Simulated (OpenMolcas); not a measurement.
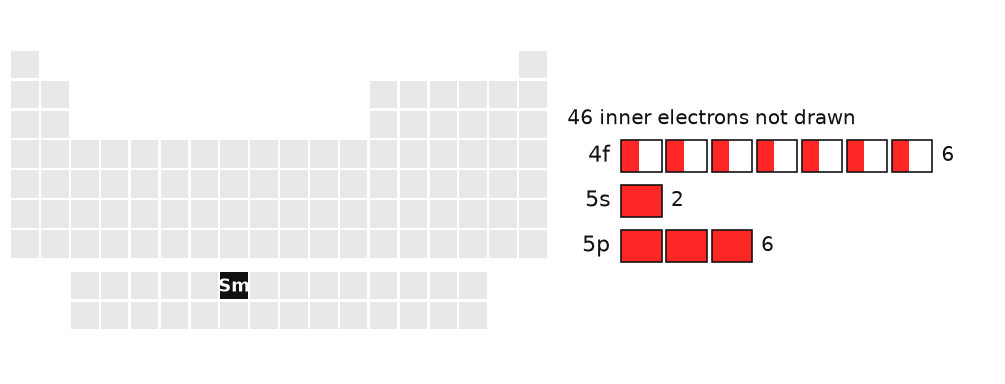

Left, the place of samarium in the periodic table; right, the outer shells of the leading configuration of the lowest level: a box for each of the 2l + 1 orbitals, shaded by the share of the shell that is filled, with the electron count at the right.

**Sm²⁺: multiconfigurational calculation (part 1 of 2)**

Sm²⁺, among 7 point charges of −1 e at 2.53 Å, pentagonal bipyramid (D5h), axial distortion 1.17, whose field is part of the energies. Computed at this level: state-averaged CASSCF, active space 6 electrons in the shell 4f, basis ANO-RCC-VDZP, DKH2 scalar Hamiltonian, spin-orbit coupling by RASSI with atomic mean-field integrals (OpenMolcas).

**The input**
```
&GATEWAY
Coord
1

Sm 0.0 0.0 0.0
Basis=ANO-RCC-VDZP
Group=NoSym
NoMove
AngMom=0.0 0.0 0.0
AMFI
XField
7 Angstrom 0
2.530000 0.000000 0.000000 -1.000000
0.781813 2.406173 0.000000 -1.000000
-2.046813 1.487097 0.000000 -1.000000
-2.046813 -1.487097 0.000000 -1.000000
0.781813 -2.406173 0.000000 -1.000000
0.000000 0.000000 2.960100 -1.000000
0.000000 0.000000 -2.960100 -1.000000
&SEWARD
&RASSCF
FileOrb=start.orb
Symmetry=1
Spin=7
nActEl=6 0 0
Inactive=27
Ras2=7
CIRoot=7 7 1
SDav=7
CIMx=300
Iter=120 100
PrWF=0.3
OrbListing=Nothing
MaxOrb=0
>>> COPY $Project.JobIph JOB001
&RASSCF
FileOrb=start.orb
Symmetry=1
Spin=5
nActEl=6 0 0
Inactive=27
Ras2=7
CIRoot=140 140 1
SDav=140
CIMx=300
Iter=120 100
PrWF=0.3
OrbListing=Nothing
MaxOrb=0
CIOnly
>>> COPY $Project.JobIph JOB002
&RASSCF
FileOrb=start.orb
Symmetry=1
Spin=3
nActEl=6 0 0
Inactive=27
Ras2=7
CIRoot=162 162 1
SDav=588
CIMx=300
Iter=120 100
PrWF=0.3
OrbListing=Nothing
MaxOrb=0
CIOnly
>>> COPY $Project.JobIph JOB003
&RASSCF
FileOrb=start.orb
Symmetry=1
Spin=1
nActEl=6 0 0
Inactive=27
Ras2=7
CIRoot=162 162 1
SDav=490
CIMx=300
Iter=120 100
PrWF=0.3
OrbListing=Nothing
MaxOrb=0
CIOnly
>>> COPY $Project.JobIph JOB004
&RASSI
NrOfJobIphs=3 7 86 76
1 2 3 4 5 6 7
1 2 3 4 5 6 7 8 9 10 11 12 13 14 15 16 17 18 19 20 21 22 23 24 25 26 27
28 29 30 31 32 33 34 35 36 37 38 39 40 41 42 43 44 45 46 47 48 49 50 51
52 53 54 55 56 57 58 59 60 61 62 63 64 65 66 67 68 69 70 71 72 73 74 75
76 77 78 79 80 81 82 83 84 85 86
1 2 3 4 5 6 7 8 9 10 11 12 13 14 15 16 17 18 19 20 21 22 23 24 25 26 27
28 29 30 31 32 33 34 35 36 37 38 39 40 41 42 43 44 45 46 47 48 49 50 51
52 53 54 55 56 57 58 59 60 61 62 63 64 65 66 67 68 69 70 71 72 73 74 75
76
IphNames
JOB001
JOB002
JOB003
EJob
SpinOrbit
DIPRint=1.0
SOCoupling=1000.0
Subsets=2
Property=9
'ANGMOM' 1 'ANGMOM' 2 'ANGMOM' 3 'MLTPL  1' 1 'MLTPL  1' 2 'MLTPL  1' 3
'AMFI' 1 'AMFI' 2 'AMFI' 3
SOProperty=3
'ANGMOM' 1 'ANGMOM' 2 'ANGMOM' 3
```

The file start.orb holds starting orbitals from an earlier step. A driver script formed the levels outside the program, from RASSI's spin-orbit matrix and the active-space energies, averaged over the components of each term or state.

Launched with:
```bash
OMP_NUM_THREADS=1 MOLCAS_MEM=2252 MOLCAS_PROJECT=a pymolcas a.inp > a.log  # once for each step of the input, in one work folder
```

**Output (extracts)**
```
--- SEWARD ---
Basis set label: SM.ANO-RCC...7S6P4D2F1G.

      Electronic valence basis set:
      ------------------
      Associated Effective Charge  62.000000 au
      Associated Actual Charge     62.000000 au
      Nuclear Model: Point charge

      Shell  nPrim  nBasis  Cartesian Spherical Contaminant
         s      25       7        X
         p      22       6        X
         d      15       4                 X
         f      11       2                 X
         g       4       1                 X
                  Relativistic Douglas-Kroll-Hess integrals:
                    - DKH order of Hamiltonian: 2
                    - DKH order of Properties : 0
                  Atomic mean-field integrals
--- RASSCF ---
Wave function specifications:
      -----------------------------

      Number of closed shell electrons          54
      Number of electrons in active shells       6
      Max number of holes in RAS1 space          0
      Max nr of electrons in RAS3 space          0
      Number of inactive orbitals               27
      Number of active orbitals                  7
      Number of secondary orbitals              34
      Spin quantum number                      3.0
      State symmetry                             1
Orbital specifications:
      -----------------------

      Symmetry species                           1
                                                 a
      Frozen orbitals                            0
      Inactive orbitals                         27
      Active orbitals                            7
      RAS1 orbitals                              0
      RAS2 orbitals                              7
      RAS3 orbitals                              0
      Secondary orbitals                        34
      Deleted orbitals                           0
      Number of basis functions                 68
      Number of CSFs                             7
      Number of root(s) required                 7
      Iter CI   SX   CI       RASSCF       Energy    max ROT     max BLB   max BLB  Level Ln srch  Step   QN
          iter iter root      energy       change     param      element    value   shift minimum  type update
 Nr of preliminary CI iterations:   1
      Total energies have been shifted. Add               -10000.00 au
        1   1    8    0  -420.67937358    0.00E+00  -2.37E-02   27  42 1  6.72E-02*  0.72   0.00    SX    NO
        2   1    7    0  -420.68559307   -6.22E-03* -1.23E-02   18  42 1  3.51E-02*  0.62   0.00    SX    NO
        3   1    8    0  -420.68712128   -1.53E-03* -7.39E-03   27  42 1  1.85E-02*  0.68   0.00    SX    NO
        4   1    7    0  -420.68762705   -5.06E-04* -3.99E-03   18  42 1  1.11E-02*  0.65   0.00    SX    NO
        5   1    7    0  -420.68778401   -1.57E-04* -1.49E-03   18  42 1 -6.19E-03*  0.66   0.64    QN   YES
        6   1    6    0  -420.68786159   -7.76E-05*  7.71E-04   26  38 1  8.32E-04*  0.66   1.05    QN   YES
        7   1    6    0  -420.68786418   -2.59E-06*  9.44E-04   26  38 1  4.25E-04*  0.66   2.23    LS   YES
        8   1    6    0  -420.68786531   -1.13E-06* -5.15E-04   27  42 1 -4.31E-04*  0.66   1.00    QN   YES
        9   1    6    0  -420.68786600   -6.93E-07* -4.21E-04   26  38 1 -2.10E-04*  0.66   1.82    LS   YES
       10   1    6    0  -420.68786618   -1.76E-07*  2.46E-04   26  38 1 -3.23E-04*  0.66   1.00    QN   YES
       11   1    6    0  -420.68786635   -1.76E-07*  2.32E-04   26  38 1 -1.60E-04*  0.66   1.94    LS   YES
       12   1    5    0  -420.68786641   -5.42E-08*  6.06E-06   24  45 1 -3.06E-05   0.66   1.00    QN   YES
       13   1    4    0  -420.68786641   -1.22E-09  -4.30E-06   24  45 1 -1.08E-05   0.66   1.50    QN   YES
      Convergence after 13 iterations
       14   1    4    0  -420.68786641   -1.96E-10  -4.30E-06   27  39 1  2.25E-06   0.66   1.50    QN   YES
      Natural orbitals and occupation numbers for root  1
      sym 1:   0.000000   1.000000   1.000000   1.000000   1.000000   1.000000   1.000000
      Natural orbitals and occupation numbers for root  2
      sym 1:  -0.000000   1.000000   1.000000   1.000000   1.000000   1.000000   1.000000
      Natural orbitals and occupation numbers for root  3
      sym 1:   1.000000   1.000000   1.000000   1.000000   1.000000   0.000000   1.000000
::    RASSCF root number  1 Total energy: -10420.69089134
::    RASSCF root number  2 Total energy: -10420.69089134
::    RASSCF root number  3 Total energy: -10420.68723937
::    RASSCF root number  4 Total energy: -10420.68723937
::    RASSCF root number  5 Total energy: -10420.68633494
::    RASSCF root number  6 Total energy: -10420.68633494
::    RASSCF root number  7 Total energy: -10420.68613354
--- RASSCF ---
Wave function specifications:
      -----------------------------

      Number of closed shell electrons          54
      Number of electrons in active shells       6
      Max number of holes in RAS1 space          0
      Max nr of electrons in RAS3 space          0
      Number of inactive orbitals               27
      Number of active orbitals                  7
      Number of secondary orbitals              34
      Spin quantum number                      2.0
      State symmetry                             1
Orbital specifications:
      -----------------------

      Symmetry species                           1
                                                 a
      Frozen orbitals                            0
      Inactive orbitals                         27
      Active orbitals                            7
      RAS1 orbitals                              0
      RAS2 orbitals                              7
      RAS3 orbitals                              0
      Secondary orbitals                        34
      Deleted orbitals                           0
      Number of basis functions                 68
      Number of CSFs                           140
      Number of root(s) required               140
      Iter CI   SX   CI       RASSCF       Energy    max ROT     max BLB   max BLB  Level Ln srch  Step   QN
          iter iter root      energy       change     param      element    value   shift minimum  type update
 Nr of preliminary CI iterations:   1
        1   1    0    0-10420.48766263    0.00E+00   0.00E+00   31  56 1 -1.79E-02*  0.00   0.00    SX    NO
      Natural orbitals and occupation numbers for root  1
      sym 1:   0.764489   0.909233   0.902493   0.922694   0.902491   0.834009   0.764592
      Natural orbitals and occupation numbers for root  2
      sym 1:   0.764592   0.834009   0.902493   0.922694   0.902491   0.909233   0.764489
      Natural orbitals and occupation numbers for root  3
      sym 1:   0.913926   0.881156   0.790361   0.763534   0.924415   0.909364   0.817244
::    RASSCF root number  1 Total energy: -10420.58965770
::    RASSCF root number  2 Total energy: -10420.58965770
::    RASSCF root number  3 Total energy: -10420.58914434
::    RASSCF root number  4 Total energy: -10420.58914434
::    RASSCF root number  5 Total energy: -10420.58861412
::    RASSCF root number  6 Total energy: -10420.57539526
::    RASSCF root number  7 Total energy: -10420.57539147
::    RASSCF root number  8 Total energy: -10420.57527249
::    RASSCF root number  9 Total energy: -10420.57527249
::    RASSCF root number 10 Total energy: -10420.57526566
::    RASSCF root number 11 Total energy: -10420.57526566
::    RASSCF root number 12 Total energy: -10420.57503407
::    RASSCF root number 13 Total energy: -10420.57503407
::    RASSCF root number 14 Total energy: -10420.57479996
::    RASSCF root number 15 Total energy: -10420.57479996
::    RASSCF root number 16 Total energy: -10420.57470594
::    RASSCF root number 17 Total energy: -10420.57470594
::    RASSCF root number 18 Total energy: -10420.57463337
::    RASSCF root number 19 Total energy: -10420.57463337
::    RASSCF root number 20 Total energy: -10420.57457365
::    RASSCF root number 21 Total energy: -10420.57343020
::    RASSCF root number 22 Total energy: -10420.57343020
::    RASSCF root number 23 Total energy: -10420.57119544
::    RASSCF root number 24 Total energy: -10420.57119544
::    RASSCF root number 25 Total energy: -10420.56975702
::    RASSCF root number 26 Total energy: -10420.56975702
::    RASSCF root number 27 Total energy: -10420.56910476
::    RASSCF root number 28 Total energy: -10420.56910476
::    RASSCF root number 29 Total energy: -10420.56896277
::    RASSCF root number 30 Total energy: -10420.56896277
--- RASSCF ---
Wave function specifications:
      -----------------------------

      Number of closed shell electrons          54
      Number of electrons in active shells       6
      Max number of holes in RAS1 space          0
      Max nr of electrons in RAS3 space          0
      Number of inactive orbitals               27
      Number of active orbitals                  7
      Number of secondary orbitals              34
      Spin quantum number                      1.0
      State symmetry                             1
Orbital specifications:
      -----------------------

      Symmetry species                           1
                                                 a
      Frozen orbitals                            0
      Inactive orbitals                         27
      Active orbitals                            7
      RAS1 orbitals                              0
      RAS2 orbitals                              7
      RAS3 orbitals                              0
      Secondary orbitals                        34
      Deleted orbitals                           0
      Number of basis functions                 68
      Number of CSFs                           588
      Number of root(s) required               162
      Iter CI   SX   CI       RASSCF       Energy    max ROT     max BLB   max BLB  Level Ln srch  Step   QN
          iter iter root      energy       change     param      element    value   shift minimum  type update
 Nr of preliminary CI iterations:   1
        1   1    0    0-10420.48145273    0.00E+00   0.00E+00   31  56 1 -2.01E-02*  0.00   0.00    SX    NO
      Natural orbitals and occupation numbers for root  1
      sym 1:   0.837737   0.864373   0.863050   0.869681   0.863050   0.864373   0.837737
      Natural orbitals and occupation numbers for root  2
      sym 1:   0.830213   0.869256   0.868539   0.875488   0.859699   0.866690   0.830115
      Natural orbitals and occupation numbers for root  3
      sym 1:   0.830115   0.869256   0.859699   0.875488   0.866690   0.868539   0.830213
::    RASSCF root number  1 Total energy: -10420.50589801
::    RASSCF root number  2 Total energy: -10420.50581365
::    RASSCF root number  3 Total energy: -10420.50581365
::    RASSCF root number  4 Total energy: -10420.50188118
::    RASSCF root number  5 Total energy: -10420.50185153
::    RASSCF root number  6 Total energy: -10420.50185153
::    RASSCF root number  7 Total energy: -10420.50176221
::    RASSCF root number  8 Total energy: -10420.50176221
::    RASSCF root number  9 Total energy: -10420.50161242
::    RASSCF root number 10 Total energy: -10420.50161242
::    RASSCF root number 11 Total energy: -10420.50140185
::    RASSCF root number 12 Total energy: -10420.50140185
::    RASSCF root number 13 Total energy: -10420.50113176
::    RASSCF root number 14 Total energy: -10420.50113043
::    RASSCF root number 15 Total energy: -10420.50080058
::    RASSCF root number 16 Total energy: -10420.50080058
::    RASSCF root number 17 Total energy: -10420.50040891
::    RASSCF root number 18 Total energy: -10420.50040891
::    RASSCF root number 19 Total energy: -10420.49995703
::    RASSCF root number 20 Total energy: -10420.49995703
::    RASSCF root number 21 Total energy: -10420.49946885
::    RASSCF root number 22 Total energy: -10420.49946885
::    RASSCF root number 23 Total energy: -10420.49902088
::    RASSCF root number 24 Total energy: -10420.49902088
::    RASSCF root number 25 Total energy: -10420.49874410
::    RASSCF root number 26 Total energy: -10420.49874410
::    RASSCF root number 27 Total energy: -10420.49704354
::    RASSCF root number 28 Total energy: -10420.49704129
::    RASSCF root number 29 Total energy: -10420.49703298
::    RASSCF root number 30 Total energy: -10420.49703298
--- RASSCF ---
Wave function specifications:
      -----------------------------

      Number of closed shell electrons          54
      Number of electrons in active shells       6
      Max number of holes in RAS1 space          0
      Max nr of electrons in RAS3 space          0
      Number of inactive orbitals               27
      Number of active orbitals                  7
      Number of secondary orbitals              34
      Spin quantum number                      0.0
      State symmetry                             1
Orbital specifications:
      -----------------------

      Symmetry species                           1
                                                 a
      Frozen orbitals                            0
      Inactive orbitals                         27
      Active orbitals                            7
      RAS1 orbitals                              0
      RAS2 orbitals                              7
      RAS3 orbitals                              0
      Secondary orbitals                        34
      Deleted orbitals                           0
      Number of basis functions                 68
      Number of CSFs                           490
      Number of root(s) required               162
      Iter CI   SX   CI       RASSCF       Energy    max ROT     max BLB   max BLB  Level Ln srch  Step   QN
          iter iter root      energy       change     param      element    value   shift minimum  type update
 Nr of preliminary CI iterations:   1
        1   1    0    0-10420.43428222    0.00E+00   0.00E+00   31  56 1 -2.40E-02*  0.00   0.00    SX    NO
      Natural orbitals and occupation numbers for root  1
      sym 1:   0.842874   0.865335   0.858782   0.866018   0.858782   0.865335   0.842874
      Natural orbitals and occupation numbers for root  2
      sym 1:   0.618074   1.095531   0.731089   1.110608   0.731092   1.095531   0.618074
      Natural orbitals and occupation numbers for root  3
      sym 1:   0.450517   1.075323   0.785622   1.155235   0.984928   0.999902   0.548473
::    RASSCF root number  1 Total energy: -10420.46805853
::    RASSCF root number  2 Total energy: -10420.46560600
::    RASSCF root number  3 Total energy: -10420.46555800
::    RASSCF root number  4 Total energy: -10420.46555799
::    RASSCF root number  5 Total energy: -10420.46541646
::    RASSCF root number  6 Total energy: -10420.46541646
::    RASSCF root number  7 Total energy: -10420.46518859
::    RASSCF root number  8 Total energy: -10420.46518859
::    RASSCF root number  9 Total energy: -10420.46488562
::    RASSCF root number 10 Total energy: -10420.46488562
::    RASSCF root number 11 Total energy: -10420.46452413
::    RASSCF root number 12 Total energy: -10420.46451978
::    RASSCF root number 13 Total energy: -10420.46411472
::    RASSCF root number 14 Total energy: -10420.46411472
::    RASSCF root number 15 Total energy: -10420.46368403
::    RASSCF root number 16 Total energy: -10420.46368403
::    RASSCF root number 17 Total energy: -10420.46325408
::    RASSCF root number 18 Total energy: -10420.46325408
::    RASSCF root number 19 Total energy: -10420.46285322
::    RASSCF root number 20 Total energy: -10420.46285322
::    RASSCF root number 21 Total energy: -10420.46250860
::    RASSCF root number 22 Total energy: -10420.46250860
::    RASSCF root number 23 Total energy: -10420.46223420
::    RASSCF root number 24 Total energy: -10420.46223420
::    RASSCF root number 25 Total energy: -10420.46201856
::    RASSCF root number 26 Total energy: -10420.46201856
::    RASSCF root number 27 Total energy: -10420.45894255
::    RASSCF root number 28 Total energy: -10420.45894255
::    RASSCF root number 29 Total energy: -10420.45894134
::    RASSCF root number 30 Total energy: -10420.45894134
```

(Continued in part 2.) Outcome of the run: converged.

Time and hardware: the OpenMolcas run behind this needed 1.8 min (wall time) on one thread (processor not recorded).
